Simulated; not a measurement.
# A hole started on a pair of O atoms pulled together in Li2O (Fm-3m), part 2 of 3

Question: is an added hole in Li2O (Fm-3m) a free carrier or a small polaron? The trial puts it on a pair of O atoms pulled together. The model is a cell of 81 host atoms; several levels of theory are compared, with their cost.

Plane-wave PAW DFT, PBEsol+U; relaxation of all atoms of a supercell at fixed charge in a uniform background; PAW set soft_1.

So far: Starting point; Relaxation with the hole, PBEsol+U (5 eV).

### Step 2. Relaxation with the hole, PBEsol+U (5 eV) (continued)

The steps of the relaxation (22 of 23):

```
step  energy less that of the first step (eV)  largest force component (eV/Å)
   1                                   0.0000                          5.0975
   2                                  -1.9173                          2.9055
   3                                  -2.9987                          0.9408
   4                                  -3.2662                          0.4763
   5                                  -3.3694                          0.3583
   6                                  -3.0171                          0.9929
   7                                  -3.5246                          0.3178
   8                                  -3.5388                          0.3339
   9                                  -3.3630                          0.5498
  10                                  -3.6043                          0.0932
  11                                  -3.5702                          0.2420
  13                                  -3.6081                          0.0114
  14                                  -3.6084                          0.0097
  15                                  -3.6088                          0.0199
  16                                  -3.6073                          0.0453
  17                                  -3.6099                          0.0304
  18                                  -3.6113                          0.0347
  19                                  -3.5834                          0.1942
  20                                  -3.6136                          0.0358
  21                                  -3.6158                          0.0308
  22                                  -3.6170                          0.0137
  23                                  -3.6170                          0.0136
```

Relaxation steps 6, 9, 11, 16, 19 were tried and not accepted.

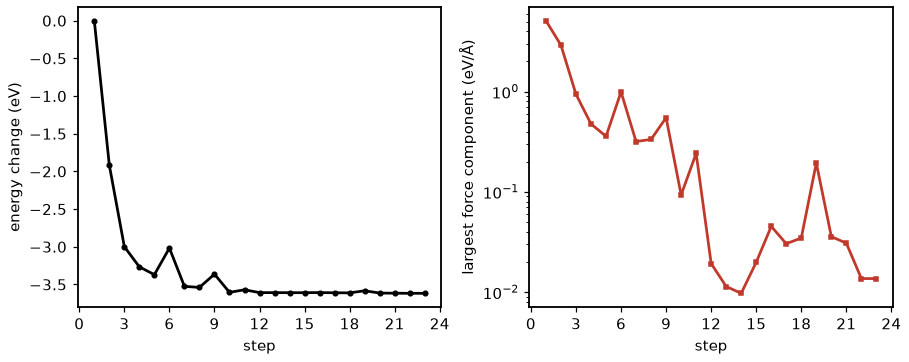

Energy and largest force along the relaxation.

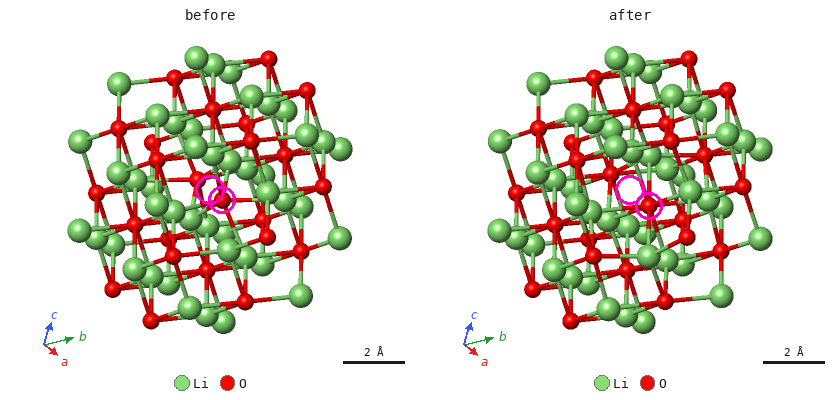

Before and after: the atoms that start within 5 Å of the centre. O72, which moves most, is ringed if it is among them. A ring with no atom in it marks the empty centre.

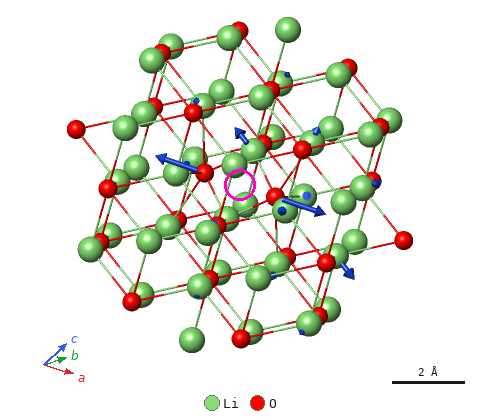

Displacements in the relaxation from the typed sites near the centre, exaggerated, the mean shift taken out; the longest in the cell stands for 0.57 Å. A ring marks the centre wherever it is empty.

The atoms that moved most (Å, from the sites as typed, ahead of the random displacement, the mean shift of all atoms taken out):

```
atom      dx      dy      dz  length
 O72  -0.001   0.403   0.403   0.570
 O45   0.006  -0.393  -0.393   0.556
Li58  -0.157   0.156   0.156   0.271
Li44   0.157  -0.156  -0.156   0.271
Li31  -0.086  -0.068  -0.068   0.129
Li71   0.086   0.068   0.068   0.129
Li68  -0.065  -0.078   0.063   0.120
Li62  -0.065   0.063  -0.078   0.120
```

The moves above count from the input, in which the atoms at the trial site were already displaced.

The atoms nearest to the centre after the run:

```
atom  distance (Å)
Li31         1.232
Li44         1.323
 O45         1.606
 O72         1.618
Li35         2.583
Li41         2.584
 Li7         2.610
Li13         2.610
Li62         2.644
Li68         2.645
Li34         2.659
Li40         2.659
```

Largest moments: 0.77 μB on O72, 0.02 μB on O18 and 0.02 μB on O45. The sizes of the moments in the atoms' spheres add to about 0.9 μB, shared by 1.3 atoms in effect, 89 % of it within 3.2 Å of the largest: the carrier is localised at or next to the trial site.

### Step 3. The states that it is compared with

Its energy has a meaning only beside the cell without the carrier and the carrier left in the undistorted cell, under the same functional.

Times on 4 threads of Arm Neoverse V2, shared host:

```
charge        start          kind  largest moment on one atom (μB)   time
     0  ideal sites    relaxation                                -  4.5 s
    +1  ideal sites  single point                             0.04   17 s
```

Distances from O72, which holds the largest moment, without and with the hole:

```
atom  without (Å)  with (Å)  change (Å)
Li31         1.98      2.11        0.13
Li68         1.98      2.10        0.12
Li44         1.98      2.25        0.27
Li62         1.98      2.10        0.12
Li71         1.98      2.11        0.13
Li40         1.98      2.10        0.12
Li58         1.98      2.25        0.27
Li34         1.98      2.10        0.12
```

Among the unlike neighbours of O72, the distance changes most, or as much as any, to Li44, from 1.98 to 2.25 Å.

### Step 4. States in the gap, PBEsol+U (5 eV)

A single point on the relaxed atoms asks for the levels and how far each is spread. It samples one point at (¼, ¼, ¼), where the relaxation took the zone centre alone.

Input file qp1_M1_trap.U5/input.yaml:

```yaml
crystal:
  checkpoint: "../qp1_M1_trap.U5relax.run"
  host: checkpoint
total_charge: 1
basis:
  ecutwfc: 420
  xc_grid: 2
hamiltonian:
  xc: pbesol
  hubbard:
    sites: [{ species: O, l: p, u_eff: 5.0 }]
    projectors: ortho-atomic
  pseudopotentials: { kind: paw, paw: { folder: soft_1 }, xc_functional: pbe }
kpoints:
  mp_grid: { grid: [1, 1, 1], shift: [0.25, 0.25, 0.25] }
magnetization:
  spin_polarized: true
  initial_magnetization: 1
  spin_locking: { lock_magnetization: hard }
scf:
  occupations: { method: fixed }
  max_iter: 100
output:
  forces: true
  charged_corrections:
    epsilon: 2.94
    static_epsilon: 7.44
    defect_position: [0.5, 0.333333, 0.666667]
  eigenvalues: true
  eigenstates: { localisation: true }
  populations: true
  efg: {}
  write_density: true
  write_potential: true
  volumetric_format: npy
checkpoint:
  read: "../qp1_M1_trap.U5relax.run"
  write: "../qp1_M1_trap.U5.run"
  compress: false
  write_wavefunctions: true
  write_every: 100000
```

Command:

```console
> dft run input.yaml --threads 4 --pin off --max-ram 9420MiB --backend cpu --events-out ev --progress --plain --runs-dir out
```

Numbers of over 12 decimals in the logs are rounded to 6 here.

Log:

```text
[...]
crystal.checkpoint: the structure is that of <dir>, a `relax` run, at its step 23: its result, under pbesol at a charge of 1 e; 81 atoms read, 2 with a starting moment; crystal.structure_sha256 for this input is
[...]
Crystal: 81 atoms, lattice volume = 647.690 Å³
Basis set: ecut = 420 eV, 12627 PW (Γ), exchange–correlation on 144×144×144 points (8 copies of the dense FFT grid, shifted against one another)
Bands: 243, of which v1, the nominal top of the filled ones, is band 162 counted from 1 (161 counted from 0)
Symmetry: 1 space group operations
[...]
k-points: 1
[...]
Starting moments: Σ|m| = 1 μB on 2 of 81 sites; this step starts from the density that it was given
[...]
SCF iter  13: F=-26158.431968 eV  HF=-26158.431968 eV  |F-HF|=4.87e-10  |Δ(HF+E_count)|=   6.11e-8  Δρ=7.75e-7 (↑5.43e-7 ↓7.75e-7)  dr2=7.78e-9  dr2_m=1.07e-9  M=1.000 μB ∫|m|=1.093 μB  ethr=2.97e-11  ⟨swp⟩=4.5  Hψ=1999  notcnv=0
SCF 1 converged in 13 iterations: F = -26158.431968 eV  dr2 = 7.78e-9
[...]
SCF converged after 13 iterations
Stability checked in part: among states of this total moment the steps that led to this state did not find it unstable. No probe was made; neither looks for a lower state of another moment (fixed_total_moment; see scf.lower_state_search)
Magnetization: 1.0000 μB (162.0000 up, 161.0000 down)
Absolute magnetization: 1.0920 μB (∫|ρ↑−ρ↓|, with the PAW one-centre terms)
[...]
atom  45  O  V_zz =    +0.436686   η = 0.0711   by run symmetry: allowed
[...]
atom  62  Li V_zz =    +0.281210   η = 0.0923   by run symmetry: allowed
[...]
atom  68  Li V_zz =    +0.281370   η = 0.0922   by run symmetry: allowed
[...]
atom  72  O  V_zz =   +28.310337   η = 0.0028   by run symmetry: allowed
[...]
--- Charged-cell corrections in eV (Makov–Payne, q = +1.000 e, ε = 2.940 of the electrons, 7.440 with the ions) ---
[...]
E_corr1          = +0.817507  (monopole, q²α_M/2εL)
  F Makov-Payne    = n/a  (the rows are of the electrons' constant alone; dft place-levels tells what screens the charge)
[...]
--- Band table (eV) ---
[...]
Occupation matrices written to <dir>
--- Löwdin populations: 81 sites ---
  site symbol       q [e]    m [muB]
     0     Li      2.2573    -0.0005
     1     Li      2.2561    -0.0000
[...]
6     Li      2.2560    -0.0002
[...]
12     Li      2.2560    -0.0002
[...]
30     Li      2.2493    -0.0025
[...]
34     Li      2.2563    -0.0001
[...]
40     Li      2.2563    -0.0001
[...]
43     Li      2.2479    -0.0019
    44      O      7.3226     0.0137
  [... 16 atoms left out ...]
    61     Li      2.2493    -0.0027
  [... 5 atoms left out ...]
    67     Li      2.2493    -0.0027
  [... 3 atoms left out ...]
    71      O      6.7107     0.9349
  [... 9 atoms left out ...]
  spilling = 0.012256 (of n_electrons = 323.000000)
[key lines of the parts left out:]
Free energy (F): -26158.431968 eV
Fermi energy:    1.417814 (↑ 1.414795, ↓ 1.417814) eV
```

Elapsed: 40 s, on 4 threads of Arm Neoverse V2, shared host; peak memory 1.9 GiB; 2.6 min of CPU time.

Reading the cycles: dr2 is the Hartree energy of the density residual (eV), the measure of convergence; HF is the Harris–Foulkes estimate of the energy, which meets the free energy F at convergence.

From eigenstates.tsv, first k-point; energies on the run's zero. The participation number counts the atoms that a state is spread over, of 81; bands count from 0.

```
spin  band  energy (eV)  occupation  participation  largest share on  share
down   155        1.141        1.00           27.2               O81   0.05
down   156        1.205        1.00           33.9               O33   0.04
down   157        1.212        1.00           32.7               O33   0.05
down   158        1.268        1.00           29.4               O33   0.06
down   159        1.412        1.00           28.8               O60   0.05
down   160        1.418        1.00           30.5               O42   0.04
down   161        3.228        0.00            1.8               O72   0.74
down   162        8.422        0.00           50.2               O72   0.06
down   163        8.622        0.00           74.7              Li44   0.02
down   164        8.633        0.00           74.8              Li11   0.02
down   165        8.669        0.00           73.0              Li70   0.02
  up   156        1.137        1.00           27.2                O3   0.05
  up   157        1.200        1.00           33.8               O36   0.04
  up   158        1.203        1.00           33.0               O33   0.05
  up   159        1.265        1.00           28.7               O33   0.06
  up   160        1.413        1.00           30.0               O36   0.05
  up   161        1.415        1.00           29.3               O60   0.05
  up   162        8.343        0.00           43.0               O72   0.07
  up   163        8.617        0.00           74.6              Li44   0.02
  up   164        8.633        0.00           74.9              Li11   0.02
  up   165        8.664        0.00           72.2              Li70   0.02
  up   166        8.969        0.00           71.4              Li71   0.02
```

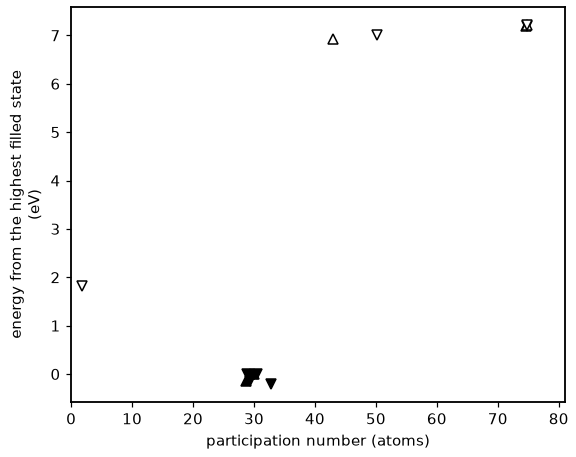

States next to the filling edge at the first k-point: energy against spread. Filled marks are occupied, open marks empty; triangles up and down are the spins.

Under PBEsol+U (5 eV) at one point at (¼, ¼, ¼), the highest filled state is spin down, spread over 31 of 81 atoms, and the lowest empty one, 1.81 eV above it, is spin down, spread over 2 of 81 atoms.

Valence electrons by atom (Löwdin), nearest atoms first, with the excess over far atoms of the same element, which can also hold differences between inequivalent host sites (the log counts sites from 0):

```
atom  distance from the centre (Å)  electrons  excess
Li31                          1.23      2.249  -0.007
Li44                          1.32      2.248  -0.008
 O45                          1.61      7.323  -0.007
 O72                          1.62      6.711  -0.619
Li35                          2.58      2.256   0.000
Li41                          2.58      2.256   0.000
 Li7                          2.61      2.256   0.000
Li13                          2.61      2.256   0.000
```

The largest moments in the atoms' spheres: O72 0.77, O15 0.02, O9 0.02, O39 0.02, O54 0.02, O18 0.01 μB.

Isotropic hyperfine couplings from the contact spin densities (Fermi contact term with core polarisation, no dipolar part), the largest:

```
atom  isotope  distance from the centre (Å)  contact spin density (e/Å³)  A (MHz)
 O72      17O                          1.62                        0.176    -15.9
Li58      7Li                          3.69                      -0.0117     -3.0
Li44      7Li                          1.32                      -0.0117     -3.0
Li62      7Li                          2.64                     -0.00780     -2.0
Li68      7Li                          2.65                     -0.00780     -2.0
Li40      7Li                          2.66                     -0.00778     -2.0
Li34      7Li                          2.66                     -0.00778     -2.0
Li71      7Li                          3.55                     -0.00674     -1.7
Li31      7Li                          1.23                     -0.00669     -1.7
 O15      17O                          4.27                       0.0128     -1.1
```

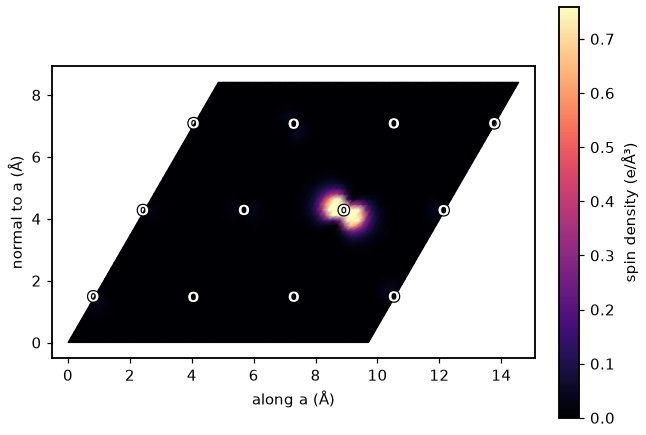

Spin density in the ac plane at fractional y = 0.333, through the centre, with atoms of O within 0.45 Å of it.

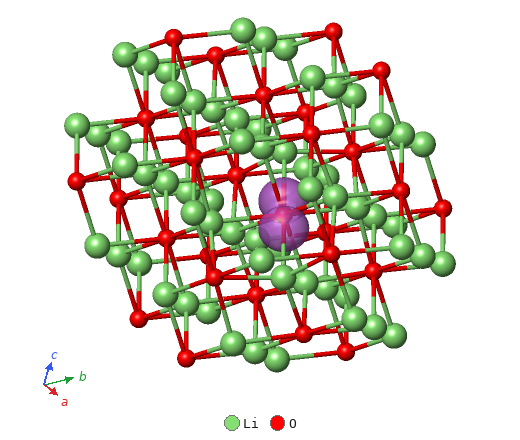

Surface of spin density = 0.085 e/Å³, which holds about 70 % of the integral of its size. Atoms within 5.5 Å of the centre are drawn.

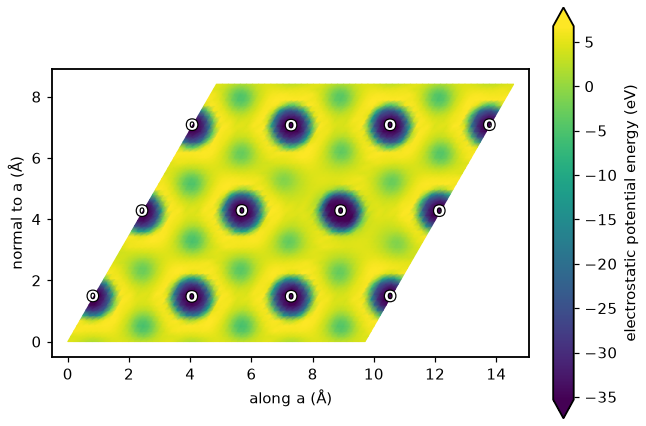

Electrostatic potential energy in the ac plane at fractional y = 0.333, through the centre, with atoms of O within 0.45 Å of it. With pseudopotentials it is smooth inside the atoms' cores, unlike the true potential.

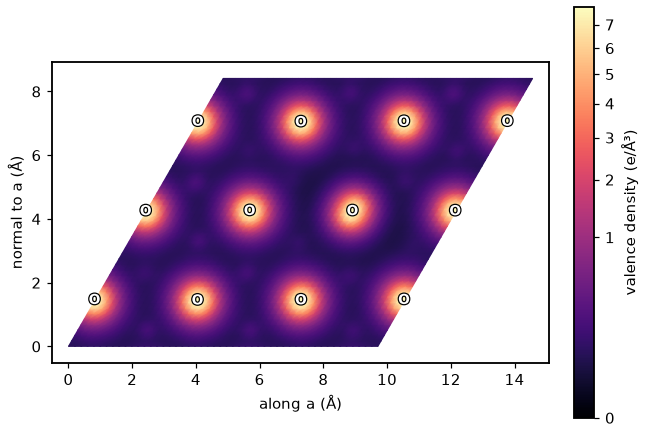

Valence density in the ac plane at fractional y = 0.333, through the centre, with atoms of O within 0.45 Å of it. It is the smooth field of the valence electrons, not physical close to the nuclei. The colour scale is stretched toward low values.

Uncorrected and at zero smearing, the relaxed cell lies 0.39 eV below the carrier in the undistorted cell.

### Step 5. Placing the level against the band edges

A charged cell interacts with its images and has another zero of potential than the host, so place-levels corrects and aligns it with a run of the defect-free crystal.

Input file levels.U5.yaml:

```yaml
host:
  run: host.U5.run
states: [qp1_M1_trap.U5.run, q0_ideal.U5.run, q0_M2_trap.U5.run]
geometry_from:
  qp1_M1_trap.U5.run: qp1_M1_trap.U5relax.run
  q0_ideal.U5.run: q0_ideal.U5relax.run
  q0_M2_trap.U5.run: q0_M2_trap.U5relax.run
chemical_potentials: {}
```

Command:

```console
> dft place-levels levels.U5.yaml -- --threads 4 --pin off --max-ram 9420MiB
```

Log:

```text
(+1/0) 0.066 eV above the valence edge, 6.424 eV under the conduction edge
formation energy of charge +1: -0.066 eV with the Fermi level at the valence edge
formation energy of charge 0: -0.000 eV with the Fermi level at the valence edge
  edges by pbesol, gap 6.491 eV; the host is sampled to repeats of 9.71 Å
  the defect's cells are sampled to repeats of 9.71 Å, like sampling
  charge +1: -26158.1180 eV with its correction of +0.314 eV, at epsilon 7.44, aligned at sites: -0.0091 eV, mean over 19 atomic sites at or beyond 4.86 Å from the defect at [0.5000, 0.3333, 0.6667], with +0.004372 for the charge's moments and without [...]
  charge +1: by its spins about the atoms it stands at 0.667 0.333 0.667, with an rms radius of about 1.7 Å (1.2 0.9 0.9 Å across the planes of the cell's vectors)
  charge 0: +0.000 eV for its dipole among its images, +0.000 omitted
  charge 0: states[2] (q0_M2_trap.U5.run) stands 6.111 eV higher, with a moment of 2.00 μB against 0.00
  of states[2] (q0_M2_trap.U5.run): the far atoms show a dipole or second moment of the defect's charge, for which the correction takes or leaves out 0.426 eV: further moments aren't read, and the relaxed atoms' own pattern can pass for one, so compare a [...]
```

Run time: 0.17 s. Hardware: 4 threads.

Counted from the neutral cell, this state lies 0.07 eV below a free hole at the valence top.

### Step 6. Koopmans check

With the atoms held, the hole is filled again. If the energy is linear in the filling of the trapped state, its one-particle level equals the difference of the two total energies; the miss tells whether the cure for self-interaction is too weak or too strong.

Input file vertical.U5.yaml:

```yaml
host:
  run: host.U5.run
states: [qp1_M1_trap.U5.run, q0_ideal.U5.run, q0_M2_trap.U5.run]
geometry_from:
  qp1_M1_trap.U5.run: qp1_M1_trap.U5relax.run
  q0_ideal.U5.run: q0_ideal.U5relax.run
  q0_M2_trap.U5.run: q0_M2_trap.U5relax.run
  qp1_M1_trap.U5.at_q0.run: qp1_M1_trap.U5relax.run
chemical_potentials: {}
epsilon: 2.94
static_epsilon: 7.44
vertical:
  - { from: qp1_M1_trap.U5.run, to: qp1_M1_trap.U5.at_q0.run, alignment: { sites: { defect_position: [0.5, 0.333333, 0.666667] } } }
```

Command:

```console
> dft place-levels vertical.U5.yaml -- --threads 4 --pin off --max-ram 9420MiB
```

Log:

```text
[...]
(+1/0) 0.066 eV above the valence edge, 6.424 eV under the conduction edge
formation energy of charge +1: -0.066 eV with the Fermi level at the valence edge
formation energy of charge 0: -0.000 eV with the Fermi level at the valence edge
vertical +1 to 0: -4.806 eV against the conduction edge, +1.685 eV against the valence edge
  from vertical[0].from (qp1_M1_trap.U5.run) to vertical[0].to (qp1_M1_trap.U5.at_q0.run): correction +0.192 eV (with +0.000 eV of the moments' energy among images, +0.091 omitted), at epsilon 2.94, the first's at 7.44; [...]
  one-particle level at charge +1: +1.146 eV over the valence edge, correction -0.644 eV
  of that level: its mesh has one k-point along a cell vector, or a list of points, so that it can be tenths of an eV off: output.eigenstates.nscf_kmesh removes part of the error, and two divisions an axis in kpoints.mp_grid remove most of it
  one-particle level at charge 0: +2.267 eV over the valence edge, correction +1.027 eV
[...]
edges by pbesol, gap 6.491 eV; the host is sampled to repeats of 9.71 Å
  the defect's cells are sampled to repeats of 9.71 Å, like sampling
[...]
charge +1: by its potential at epsilon 2.94 it stands at 0.666 0.333 0.667, with an rms radius of about 0.3 Å (0.3 0.0 0.0 Å across the planes of the cell's vectors)
  charge 0: +0.000 eV for its dipole among its images, +0.000 omitted
[...]
of vertical[0].from (qp1_M1_trap.U5.run): the far atoms show a dipole or second moment of the defect's charge, for which the correction takes or leaves out 0.091 eV: further moments aren't read, and the relaxed atoms' own pattern can pass for one, so [...]
  of vertical[0].to (qp1_M1_trap.U5.at_q0.run): its alignment with the state that the transition is formed from at atomic sites is doubtful: the mean over the far sites moves by +0.0753 eV from their farther parts to their nearer, more than 0.05 eV. [...]
```

Elapsed: 0.27 s, on 4 threads.

For the trial state:

```
vertical level from total energies (eV)  its correction (eV)  one-particle level at charge +1 (eV)  at charge 0 (eV)
                                   1.68                 0.19                                  1.15              2.27
```

All above the valence top and corrected for the images. The level at charge +1 misses the vertical level by 0.54 eV, less than the image corrections that enter it (-0.64 eV on the one-particle level, 0.19 eV on the vertical one), so the test is rough.

[end of part 2 of 3]

[Logs are printed without paths, hosts, clocks, repeated set-up lines and the standing remarks that a program may print on its own settings, such as how far it seeks lower states.]

[Hosts, paths, dates, database ids (printed as entryN), source tags and the programs' standing remarks are cut or masked in the printed files.]

[For some hosts the program warned that the k-mesh of the response run may be too coarse for force constants and the static dielectric constant; such warnings are not shown here.]
